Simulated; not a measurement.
# Structure of SrPd

SrPd (space group Cmcm, No. 63); a = 4.248 Å, b = 11.334 Å and c = 4.511 Å. Cell and atoms were relaxed with r²SCAN.

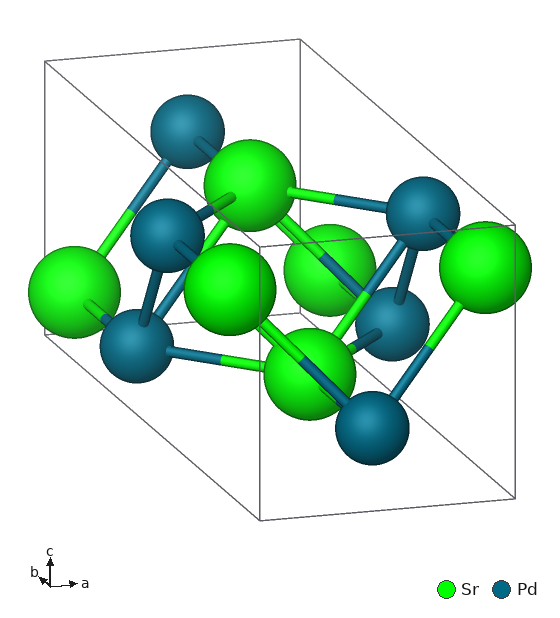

The picture shows more atoms than one cell owns: a corner is shared by eight cells, an edge by four and a face by two. That gives:

```
element      place  drawn  share of each  atoms
     Sr  on a face      4            1/2      2
     Sr     inside      2              1      2
     Pd  on a face      4            1/2      2
     Pd     inside      2              1      2
```

So the cell holds 4 Sr and 4 Pd, which is four formula units of SrPd.

Its volume is 217.18 Å³ and the atoms in it weigh 776.16 u, so the density is 776.16 × 1.6605 / 217.18 = 5.93 g/cm³.

The run says nothing on whether this crystal structure is the stable one.

The run (cell relaxation, r2SCAN, SrPd, 4 atoms, k-mesh 10×10×9, cutoff 500 eV) took 5.2 min on 1 thread of Arm Neoverse V1, shared host.
